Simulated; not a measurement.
# Run report: ZrHg3, single-point calculation

The run: single-point calculation of ZrHg3 (4 atoms in the cell). Method and program: DFT PBE, scalar-relativistic, plane waves, PAW, no spin polarisation.

The structure was made by a generator, so it may or may not be a known phase. Figures and captions count atoms from 1; the log counts them from 0 in places.

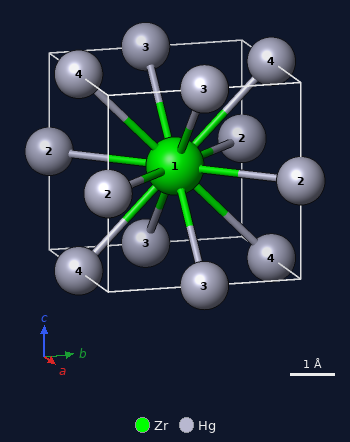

Fig. 1: The input geometry (ball-and-stick view of the cell of the calculation, seen slightly off an axis; atoms are numbered from 1 in the order of the input). An atom can appear more than once, as a periodic image.

Input
```yaml
crystal:
  lattice:
    - [4.5907856693, 0.0, 0.0]
    - [0.0, 4.5907856693, 0.0]
    - [0.0, 0.0, 4.5907856693]
  atoms:
    - { symbol: Zr, position: [0.5, 0.5, 0.5] }
    - { symbol: Hg, position: [0.0, 0.0, 0.5] }
    - { symbol: Hg, position: [0.0, 0.5, 0.0] }
    - { symbol: Hg, position: [0.5, 0.0, 0.0] }
basis:
  ecutwfc: 420
kpoints:
  mp_grid: { grid: [10, 10, 10] }
hamiltonian:
  xc: pbe
scf:
  occupations: { method: gaussian, width: 0.1 }
output:
  forces: true
  stress: true
  eigenvalues: true
```

Hardware: 1 thread of Intel Xeon @ 2.50GHz (Skylake/Cascade Lake), 189 GiB of memory available, shared host.

Run as:
```bash
dft run input.yaml --threads 1 --pin off --max-ram 2560MiB --backend cpu --events-out ev --progress --plain --runs-dir out
```

Output
```
Engine: dft, x86_64-unknown-linux-gnu
Pseudopotentials: kind: paw
Pseudopotential: Zr, paw, valence charge 12, recommended cutoff 420 eV (normal), Zr.paw
Pseudopotential: Hg, paw, valence charge 20, recommended cutoff 420 eV (normal), Hg.paw
Functional definition: PBE
  parameter kappa = 0.804
  parameter beta = 0.06672455060314922
  exchange = pbe_x(kappa = kappa, mu = beta*pi^2/3)
  correlation = pbe_c(beta = beta)
Crystal: 4 atoms, lattice volume = 96.752 Å³
Basis set: ecut = 420 eV, 1863 PW (Γ), exchange–correlation on 64×64×64 points (8 copies of the dense FFT grid, shifted against one another)
Bands: 44, of which v1, the nominal top of the filled ones, is band 36 counted from 1 (35 counted from 0)
Symmetry: 48 space group operations
Space group: Pm-3m (ITA 221), of the structure as read, at distance tolerance 4.6e-5 Å
k-points: 56 of 1000
Non-local potential: Zr, projectors of the file, l = 0: 3, l = 1: 2, l = 2: 2, l = 3: 2
Non-local potential: Hg, projectors of the file, l = 0: 3, l = 1: 2, l = 2: 2, l = 3: 1
PAW form: soft (Blöchl's): semilocal exchange-correlation on the pseudo side does not see the compensation charge
PAW one-centre angular grid: Zr, 590 points (default); XC on 64 Gauss nodes
PAW one-centre angular grid: Hg, 590 points (default); XC on 64 Gauss nodes
Initial density: superposition of atomic densities (neutral atoms: chi_scale 0, normalization atom), corrected by the library's trained network
Initial wavefunctions: pseudopotential atomic-orbital guess
Functional: x = pbe(κ = 0.804, μ = 0.2195149727645171), c = pbe(β = 0.06672455060314922)
SCF iter   1: F=—  HF=-45624.324674 eV  |F-HF|=—  |Δ(HF+E_count)|=         —  Δρ=3.31e-3  dr2=4.06e-2  ethr=1.77e-3  ⟨swp⟩=6.2  Hψ=8462  notcnv=0  defer=2
preconditioner: auto → Kerker (q_TF=auto, 2.597 Å⁻¹)  [metal: Δε(μ)=0.020 eV  Ē_g=8.862 eV  σ=0.100 eV  W_gap=0.11  n_scr=26 (ndim 8)  ℏωp=23.9 eV  f_vac=0.001  D(μ)=4.82/eV (n_scr^D=32)]
SCF iter   2: F=—  HF=-45624.320690 eV  |F-HF|=—  |Δ(HF+E_count)|=   3.98e-3  Δρ=1.70e-3  dr2=1.13e-2  ethr=5.64e-5  ⟨swp⟩=1.0  Hψ=2912  notcnv=0  defer=2
SCF iter   3: F=—  HF=-45624.318463 eV  |F-HF|=—  |Δ(HF+E_count)|=   2.23e-3  Δρ=6.74e-4  dr2=1.35e-3  ethr=1.58e-5  ⟨swp⟩=2.0  Hψ=2563  notcnv=0  defer=2
SCF iter   4: F=—  HF=-45624.318075 eV  |F-HF|=—  |Δ(HF+E_count)|=   3.88e-4  Δρ=1.99e-4  dr2=6.71e-5  ethr=1.88e-6  ⟨swp⟩=2.7  Hψ=3551  notcnv=0  defer=2
SCF iter   5: F=—  HF=-45624.318069 eV  |F-HF|=—  |Δ(HF+E_count)|=   5.89e-6  Δρ=6.01e-5  dr2=5.72e-6  ethr=9.32e-8  ⟨swp⟩=2.0  Hψ=3687  notcnv=0  defer=2
SCF iter   6: F=—  HF=-45624.318070 eV  |F-HF|=—  |Δ(HF+E_count)|=   1.48e-6  Δρ=1.75e-5  dr2=3.71e-7  ethr=7.94e-9  ⟨swp⟩=2.0  Hψ=3667  notcnv=0  defer=2
SCF iter   7: F=-45624.318070 eV  HF=-45624.318070 eV  |F-HF|=6.04e-9  |Δ(HF+E_count)|=   1.41e-7  Δρ=6.03e-6  dr2=4.22e-8  ethr=1.39e-10  ⟨swp⟩=8.2  Hψ=9620  notcnv=0
SCF 1 converged in 7 iterations: F = -45624.318070 eV  dr2 = 4.22e-8
  greatest PAW one-centre occupation: 1.000 electrons in one spin orbital (limit 2), on the Hg atom at site 3 (counted from 0), in its partial waves of l = 0
```

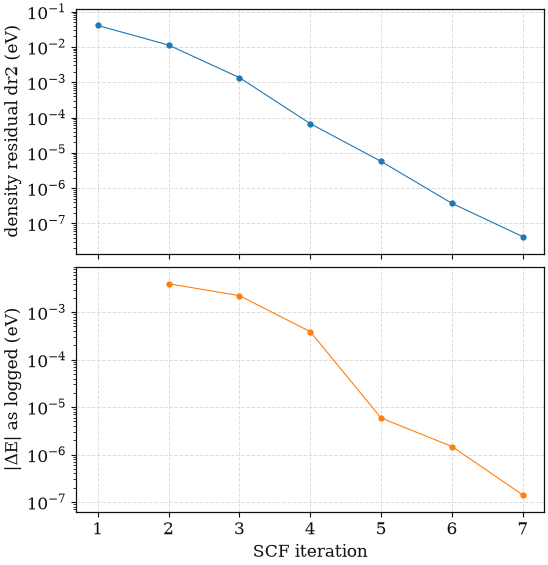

Fig. 2: Convergence of the self-consistent field: density residual dr2 and size of the energy change against the SCF iteration. The residual falls at every step.

```
SCF converged after 7 iterations
Free energy (F): -45624.318070 eV
Harris-Foulkes:  -45624.318070 eV  (|F-HF|=6.04e-9)
Internal energy: -45624.294723 eV  (E = F + TS)
E sigma→0 (E₀):  -45624.306397 eV
Entropy (-TS):   -0.023347 eV (-5.837 meV/atom)
Fermi energy:    14.215268 eV
--- Per-component energies (eV) ---
  E_band       = -1300.820793
  E_kinetic    = 2137.040367
  E_local      = -8565.720150  (includes V_loc(G=0)·N_el)
  E_nonlocal   = 294.019601
  E_hartree    = 3605.830922
  E_xc         = -821.824452
  E_vxc        = -976.428613  (∫ρ·V_xc dr)
  E_paw        = -32784.975399  (= ΣΔE_a)
  E_vpaw       = -1401.414841  (= ΣTr[D̂ρ^β])
  E_aug_tail   = 0.002826  (compensation charges beyond the density's cutoff)
  E_ewald      = -9488.668439
  E_smearing   = -0.023347  (= −TS)
  E_closure    = 0.000000  (closes the sum)
  Σ components = -45624.318070   (vs F -45624.318070, Δ=0.00e0)
--- Forces (eV/Å), atoms counted from 1 ---
  atom   1  Zr     0.00000000    -0.00000000    -0.00000000
  atom   2  Hg     0.00000000    -0.00000000     0.00000000
  atom   3  Hg     0.00000000     0.00000000    -0.00000000
  atom   4  Hg    -0.00000000    -0.00000000     0.00000000
  max |Σ_I F_I| component: 1.48e-28 eV/Å
--- Stress (GPa, compression-positive) ---
       -6.075040      -0.000000       0.000000
        0.000000      -6.075040       0.000000
        0.000000       0.000000      -6.075040
  P = ⅓ Tr σ = -6.0750 GPa (-60.750 kbar)
--- Band table (eV; the first three rows and the last of 56) ---
  k-point 0: bands = ["-100.6132", "-100.6122", "-100.6122", "-49.0561", "-49.0561", "-49.0561", "-49.0492", "-49.0492", "-49.0492", "-49.0258", "-49.0258", "-49.0258", "-35.5179", "-13.4822", "-13.4822", "-13.4822", "5.7645", "6.5035", "6.5845", "6.5845", "6.5845", "6.7146", "6.7146", "7.5173", "7.5173", "7.5173", "7.9807", "7.9807", "8.2950", "8.4639", "8.4639", "8.4639", "13.0328", "13.0328", "14.4617", "14.4617", "14.4617", "15.8879", "15.8879", "15.8879", "17.4093", "17.4093", "19.3320", "20.5185"]
  k-point 1: bands = ["-100.6132", "-100.6122", "-100.6122", "-49.0559", "-49.0559", "-49.0558", "-49.0493", "-49.0493", "-49.0492", "-49.0262", "-49.0260", "-49.0260", "-35.5179", "-13.4835", "-13.4823", "-13.4823", "5.8471", "6.5372", "6.5984", "6.6156", "6.6156", "6.7333", "6.7539", "7.5020", "7.5240", "7.5240", "7.9553", "7.9822", "8.2700", "8.4009", "8.4009", "8.4639", "12.4304", "13.0689", "14.3997", "14.3997", "14.7426", "15.8791", "16.0068", "16.0068", "17.0490", "17.6282", "19.5938", "20.6042"]
  k-point 2: bands = ["-100.6131", "-100.6123", "-100.6122", "-49.0552", "-49.0552", "-49.0548", "-49.0494", "-49.0494", "-49.0492", "-49.0272", "-49.0265", "-49.0265", "-35.5178", "-13.4870", "-13.4824", "-13.4824", "6.0835", "6.6333", "6.6374", "6.7075", "6.7075", "6.7908", "6.8656", "7.4593", "7.5400", "7.5400", "7.8850", "7.9844", "8.1982", "8.2306", "8.2306", "8.4641", "11.3438", "13.1819", "14.2367", "14.2367", "15.0516", "15.8562", "16.2869", "16.3605", "16.3605", "17.9666", "20.5087", "20.6291"]
  k-point 55: bands = ["-100.6125", "-100.6125", "-100.6125", "-49.0593", "-49.0593", "-49.0593", "-49.0479", "-49.0416", "-49.0416", "-49.0416", "-49.0216", "-49.0216", "-35.5171", "-13.4909", "-13.4909", "-13.4909", "6.5374", "6.5374", "6.5374", "6.5743", "7.1981", "7.1981", "7.1981", "7.5847", "7.5847", "7.5847", "7.6933", "7.6933", "8.3279", "8.3279", "8.3279", "11.3907", "11.3907", "11.3907", "12.6703", "13.2139", "13.2139", "13.2139", "16.0146", "16.0146", "17.4037", "17.4037", "17.4037", "17.6650"]
```

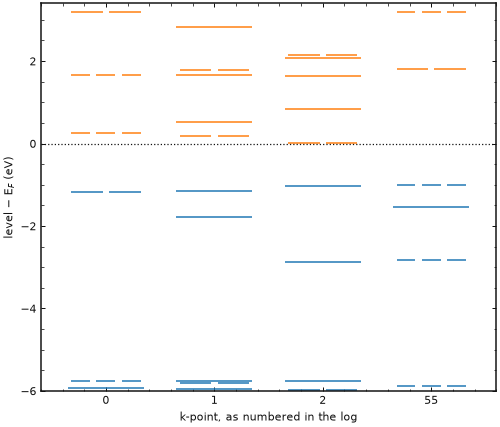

Fig. 3: Kohn–Sham levels near the Fermi level (dotted) at the few k-points that the log prints; levels within 0.02 eV of each other stand side by side. The system is metallic on the full mesh.

Key numbers

| quantity | value |
| --- | --- |
| outcome | converged |
| space group (tolerance 0.01 Å) | Pm-3m (221) |
| electrons treated | 72 |
| free energy | −45624.3181 eV |
| Fermi energy | 14.215 eV |
| gap on the k-point mesh | none (metallic) |
| pressure | −6.08 GPa |
| largest force (length of the vector) | under 0.001 eV/Å |
| wall time | 18 s |
| peak memory | 0.48 GiB |

Notes

Spin–orbit coupling is left out, which matters for Hg. The cell is under a tension of 6.1 GPa at this level, so it is not at its equilibrium volume.
